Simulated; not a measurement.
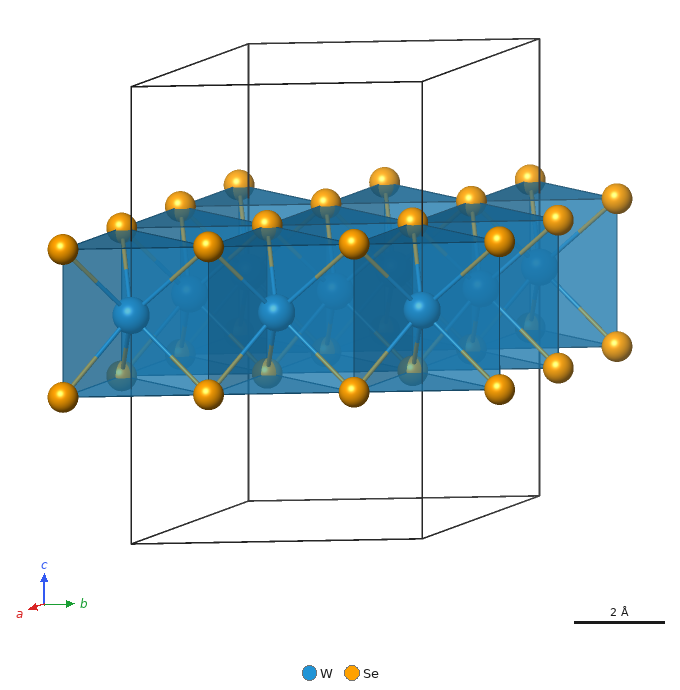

Figure 1. The structure (polyhedral view of the 2 × 2 repeat of the cell, with the vacuum cut short, seen slightly off an axis; polyhedra are completed across the faces of the cell). An atom can appear more than once, as a periodic image.

Run report: WSe$_{2}$, single-point calculation

System: WSe$_{2}$ (3 atoms in the cell).
Method: DFT PBEsol, scalar-relativistic, plane waves, PAW, no spin polarisation.

The structure derives from a Materials Project entry.

## Input
```yaml
crystal:
  lattice:
    - [3.2702526784, 0.0, 0.0]
    - [-1.6351263392, 2.8321218963, 0.0]
    - [0.0, 0.0, 16.6612169706]
  atoms:
    - { symbol: W, position: [0.0, 0.0, 0.0] }
    - { symbol: Se, position: [0.3333333333, 0.6666666667, 0.1003992721] }
    - { symbol: Se, position: [0.3333333333, 0.6666666667, 0.8996007279] }
basis:
  ecutwfc: 420
kpoints:
  mp_grid: { grid: [12, 12, 2] }
hamiltonian:
  xc: pbesol
scf:
  occupations: { method: gaussian, width: 0.05 }
output:
  forces: true
  stress: true
  eigenvalues: true
  write_density: true
  write_potential: true
  elf: true
  volumetric_format: npy
```

Hardware: 1 thread of Intel Xeon @ 2.50GHz (Skylake/Cascade Lake), 189 GiB of memory available, shared host.

Run as:
```bash
dft run input.yaml --threads 1 --pin off --max-ram 2560MiB --backend cpu --events-out ev --progress --plain --runs-dir out
```

## Log
```
Engine: dft, x86_64-unknown-linux-gnu
Pseudopotentials: kind: paw
Pseudopotential: W, paw, valence charge 14, recommended cutoff 420 eV (normal), W.paw
Pseudopotential: Se, paw, valence charge 16, recommended cutoff 420 eV (normal), Se.paw
Functional definition: PBEsol
  exchange = pbesol_x
  correlation = pbesol_c
Crystal: 3 atoms, lattice volume = 154.312 Å³
Basis set: ecut = 420 eV, 3067 PW (Γ), exchange–correlation on 48×48×240 points (8 copies of the dense FFT grid, shifted against one another)
Bands: 28, of which v1, the nominal top of the filled ones, is band 23 counted from 1 (22 counted from 0)
Symmetry: 12 space group operations
Space group: P-6m2 (ITA 187), of the structure as read, at distance tolerance 5.4e-5 Å
k-points: 38 of 288 (time reversal used)
Non-local potential: W, projectors of the file, l = 0: 3, l = 1: 2, l = 2: 2, l = 3: 1
Non-local potential: Se, projectors of the file, l = 0: 2, l = 1: 2, l = 2: 3, l = 3: 1
PAW form: soft (Blöchl's): semilocal exchange-correlation on the pseudo side does not see the compensation charge
PAW frozen core: W, regenerated for the run's functional, and the local potential with it (the file was generated under x = pbe(κ = 0.804, μ = 0.2195149727645171), c = pbe(β = 0.06672455060314922))
PAW frozen core: Se, regenerated for the run's functional, and the local potential with it (the file was generated under x = pbe(κ = 0.804, μ = 0.2195149727645171), c = pbe(β = 0.06672455060314922))
PAW one-centre angular grid: W, 590 points (default); XC on 64 Gauss nodes
PAW one-centre angular grid: Se, 590 points (default); XC on 64 Gauss nodes
Initial density: superposition of atomic densities (neutral atoms: chi_scale 0, normalization atom), corrected by the library's trained network
Initial wavefunctions: pseudopotential atomic-orbital guess
Functional: x = pbesol(κ = 0.804, μ = 0.12345679012345678), c = pbesol(β = 0.046)
SCF iter   1: F=—  HF=-21106.723914 eV  |F-HF|=—  |Δ(HF+E_count)|=         —  Δρ=3.48e-3  dr2=2.37e-2  ethr=1.77e-3  ⟨swp⟩=8.6  Hψ=5085  notcnv=0
preconditioner: auto → none  [insulator: Δε(μ)=1.696 eV  Ē_g=8.896 eV  σ=0.050 eV  W_gap=1.00  n_scr=16 (ndim 8)  ℏωp=12.7 eV  f_vac=0.601  D(μ)=0.00/eV (n_scr^D=0)  ε∞_Penn≈3.0]
SCF iter   2: F=—  HF=-21106.737346 eV  |F-HF|=—  |Δ(HF+E_count)|=   1.34e-2  Δρ=4.15e-3  dr2=9.80e-2  ethr=5.16e-5  ⟨swp⟩=3.9  Hψ=2726  notcnv=0  defer=38
SCF iter   3: F=—  HF=-21106.724379 eV  |F-HF|=—  |Δ(HF+E_count)|=   1.30e-2  Δρ=1.39e-3  dr2=3.51e-3  ethr=5.16e-5  ⟨swp⟩=2.0  Hψ=1446  notcnv=0  defer=38
SCF iter   4: F=—  HF=-21106.725226 eV  |F-HF|=—  |Δ(HF+E_count)|=   8.47e-4  Δρ=3.66e-4  dr2=7.49e-5  ethr=7.64e-6  ⟨swp⟩=2.0  Hψ=1287  notcnv=0  defer=38
SCF iter   5: F=—  HF=-21106.725274 eV  |F-HF|=—  |Δ(HF+E_count)|=   4.79e-5  Δρ=6.80e-5  dr2=6.13e-6  ethr=1.63e-7  ⟨swp⟩=3.2  Hψ=2104  notcnv=0  defer=38
SCF iter   6: F=—  HF=-21106.725278 eV  |F-HF|=—  |Δ(HF+E_count)|=   4.52e-6  Δρ=1.44e-5  dr2=1.55e-7  ethr=1.33e-8  ⟨swp⟩=2.2  Hψ=1396  notcnv=0  defer=38
SCF iter   7: F=-21106.725278 eV  HF=-21106.725278 eV  |F-HF|=1.83e-8  |Δ(HF+E_count)|=   1.44e-7  Δρ=2.04e-6  dr2=4.23e-9  ethr=2.17e-10  ⟨swp⟩=18.1  Hψ=8826  notcnv=0
SCF 1 converged in 7 iterations: F = -21106.725278 eV  dr2 = 4.23e-9
  greatest PAW one-centre occupation: 1.000 electrons in one spin orbital (limit 2), on the Se atom at site 1 (counted from 0), in its partial waves of l = 2
```

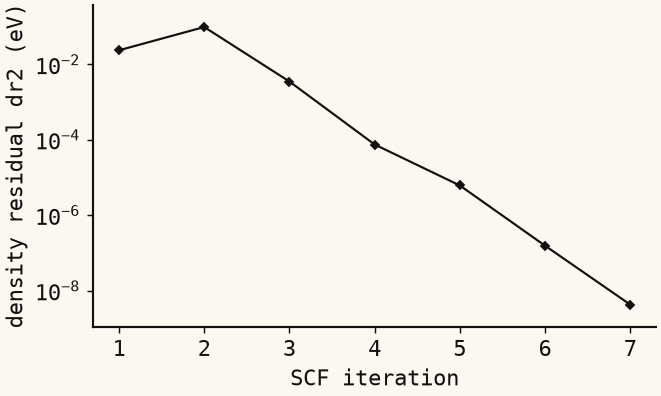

Figure 2. Convergence of the self-consistent field: density residual dr2 against the SCF iteration. The residual comes down, with one marked jump up, by a factor of about 4, at step 2.

```
WARN: The output density's exchange-correlation potential varies sharply where the density is thin. Do not read a vacuum level from v_tot or v_xc, or from such a field of the output density. On a cell that repeats whose density bears no net charge and no dipole along the vacuum's axis use v_es (v_loc + v_h of the components); under efield.dipole_correction with no amplitude use v_es + v_field, which holds any external_charges[].barrier, or the levels of the report's work_function block, which leave it out; under a non-zero efield.amplitude the vacuum is tilted and has no level; on a cell that repeats and bears such a dipole with no correction it is tilted too, and efield.dipole_correction with no amplitude gives each side of its ramp a level where efield: is served; in a cell that repeats whose density bears a net charge (total_charge, or a fill off its count) it is curved and has none; of a slab under crystal.periodic whose density bears no net charge use v_es, which has a level on each side, short of where the two are joined; of another it falls or rises all the way out and has none; of a slab beside external_charges read slab_vacuum_level instead, which it has where they leave it neutral. The grid or the basis barely resolves most such structure, and the values can differ between equally converged runs; as a rule a tighter scf.convergence.dr2_threshold does not remove it. Where the density itself ripples (under the LDA too) a higher basis.ecutwfc lessens it. The files hold the spikes' plane waves up to the density's cutoff. Files: v_tot_of_output_density and the like, and their columns of v_z.tsv (output.write_potential); v_xc_of_output_density and the like, and their columns of v_comp_z.tsv (output.write_potential_components). Measured: with its Gaussian average of σ = 0.25 Å subtracted twice, the exchange-correlation potential is over 0.1 eV at 318 of the grid points where the equally averaged density (valence and model cores) is under 1e-3 e/Å³, and 0.883 eV at the most among them, at an averaged density of 3.6e-8 e/Å³. See output.write_potential in the manual, Limitations
SCF converged after 7 iterations
Free energy (F): -21106.725278 eV
Harris-Foulkes:  -21106.725278 eV  (|F-HF|=1.83e-8)
Internal energy: -21106.725278 eV  (E = F + TS)
E sigma→0 (E₀):  -21106.725278 eV
Fermi energy:    2.657719 eV
--- Per-component energies (eV) ---
  E_band       = -1339.293137
  E_kinetic    = 690.062648
  E_local      = -32682.577268  (includes V_loc(G=0)·N_el)
  E_nonlocal   = -1181.136127
  E_hartree    = 15981.512653
  E_xc         = -472.960478
  E_vxc        = -436.207164  (∫ρ·V_xc dr)
  E_paw        = -12172.258220  (= ΣΔE_a)
  E_vpaw       = 307.537892  (= ΣTr[D̂ρ^β])
  E_aug_tail   = -0.001276  (compensation charges beyond the density's cutoff)
  E_ewald      = 8728.394096
  E_core_change = 2.238693  (= ΣΔE_core)
  E_smearing   = -0.000000  (= −TS)
  E_closure    = -0.000000  (closes the sum)
  Σ components = -21106.725278   (vs F -21106.725278, Δ=0.00e0)
--- Forces (eV/Å), atoms counted from 1 ---
  atom   1  W      0.00000000    -0.00000000     0.00000000
  atom   2  Se    -0.00000000     0.00000000    -0.00121312
  atom   3  Se    -0.00000000     0.00000000     0.00121312
  max |Σ_I F_I| component: 1.16e-17 eV/Å
--- Stress (GPa, compression-positive) ---
       -0.004471       0.000000       0.000000
        0.000000      -0.004471       0.000000
        0.000000       0.000000      -0.004305
  P = ⅓ Tr σ = -0.0044 GPa (-0.044 kbar)
--- Band table (eV; the first three rows and the last of 38) ---
  k-point 0: bands = ["-72.0655", "-45.7226", "-45.7226", "-45.7220", "-45.7220", "-45.6897", "-45.6897", "-45.6885", "-45.6885", "-45.6763", "-45.6741", "-36.3670", "-36.2116", "-36.2116", "-13.0859", "-11.7932", "-4.4977", "-0.5245", "-0.5245", "-0.4355", "0.6408", "0.6408", "1.3992", "4.8754", "4.8754", "5.0623", "5.0623", "6.1723"]
  k-point 1: bands = ["-72.0655", "-45.7226", "-45.7226", "-45.7220", "-45.7220", "-45.6897", "-45.6897", "-45.6885", "-45.6885", "-45.6763", "-45.6741", "-36.3670", "-36.2116", "-36.2116", "-13.0859", "-11.7932", "-4.4977", "-0.5245", "-0.5245", "-0.4355", "0.6408", "0.6408", "1.3992", "4.8754", "4.8754", "5.0623", "5.0623", "6.2559"]
  k-point 2: bands = ["-72.0648", "-45.7225", "-45.7222", "-45.7220", "-45.7217", "-45.6898", "-45.6898", "-45.6887", "-45.6885", "-45.6762", "-45.6740", "-36.3634", "-36.2288", "-36.2155", "-12.9779", "-11.7388", "-4.3594", "-0.8461", "-0.6702", "-0.4185", "0.4577", "0.6707", "1.3746", "4.5817", "4.6210", "4.9195", "5.0622", "6.4854"]
  k-point 37: bands = ["-72.0527", "-45.7206", "-45.7193", "-45.7192", "-45.7191", "-45.6918", "-45.6909", "-45.6898", "-45.6896", "-45.6740", "-45.6714", "-36.4009", "-36.3722", "-36.3071", "-10.6910", "-10.6055", "-3.6877", "-3.5362", "-2.6429", "-1.9407", "-1.5420", "-0.5660", "1.8151", "3.5079", "4.6211", "5.4369", "6.9428", "7.6286"]
```

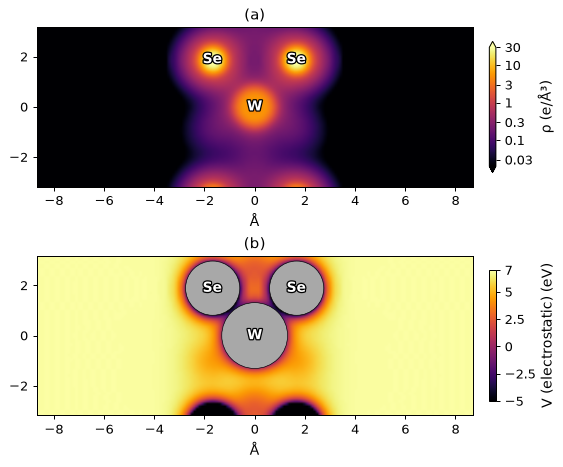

Figure 3. (a) valence pseudo-density; (b) electrostatic potential (local pseudopotential plus Hartree) felt by an electron on the (110) plane of the conventional cell. Grey discs, where drawn, cover atomic cores. W–Se (2.52 Å): ρ at the midpoint is about 0.56 e/Å³. The density dies away to nearly zero in the voids. Outside the cores the potential energy rises away from the atoms and is highest about 2.7 Å from the nearest atoms; outside the discs it spans about 11 eV, and its zero is arbitrary. The fields are those of the smooth PAW valence density.

## Results in brief

```tsv
quantity	value
outcome	converged
space group (tolerance 0.01 Å)	P-6m2 (187)
electrons treated	46
free energy	−21106.7253 eV
Fermi energy	2.658 eV
gap on the k-point mesh	1.69 eV
pressure	0.00 GPa
largest force (length of the vector)	0.001 eV/Å
wall time	33 s
peak memory	0.47 GiB
```

## Remarks

Warnings of the run: the exchange-correlation potential is rough where the density is thin. Spin–orbit coupling is left out, which matters for W.
